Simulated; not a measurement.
# Structure of Sc₂Si₂O₇

Sc₂Si₂O₇ (space group C2/m, No. 12); a = 6.479 Å, b = 8.489 Å, c = 4.695 Å and β = 102.7°. Cell and atoms were relaxed with PBEsol.

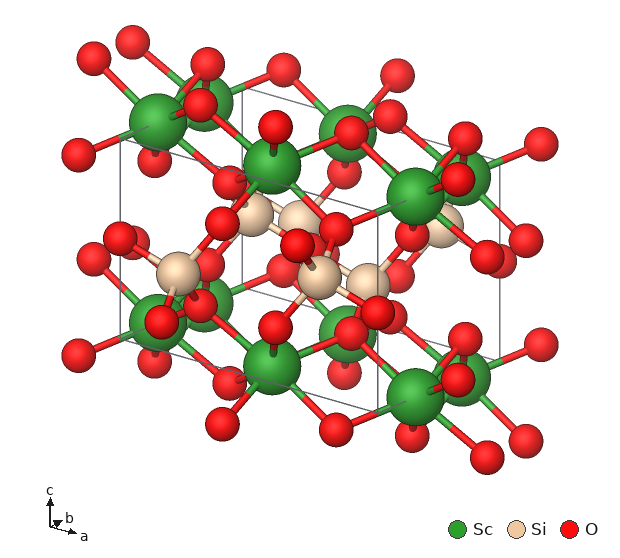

The frame is the conventional cell. Atoms beyond the cell are drawn where they complete the neighbours of those inside.

**How many O atoms surround each Sc, and how far away?** Six O, 2.07–2.17 Å away.

**How many O atoms surround each Si, and how are they arranged?** Four O, at the corners of a tetrahedron, 1.62–1.64 Å away.

Measured cost: 32 s on 4 threads of Arm Neoverse V2, shared host (cell relaxation, PBEsol, Sc2Si2O7, 11 atoms, k-mesh 6×6×6, cutoff 420 eV).
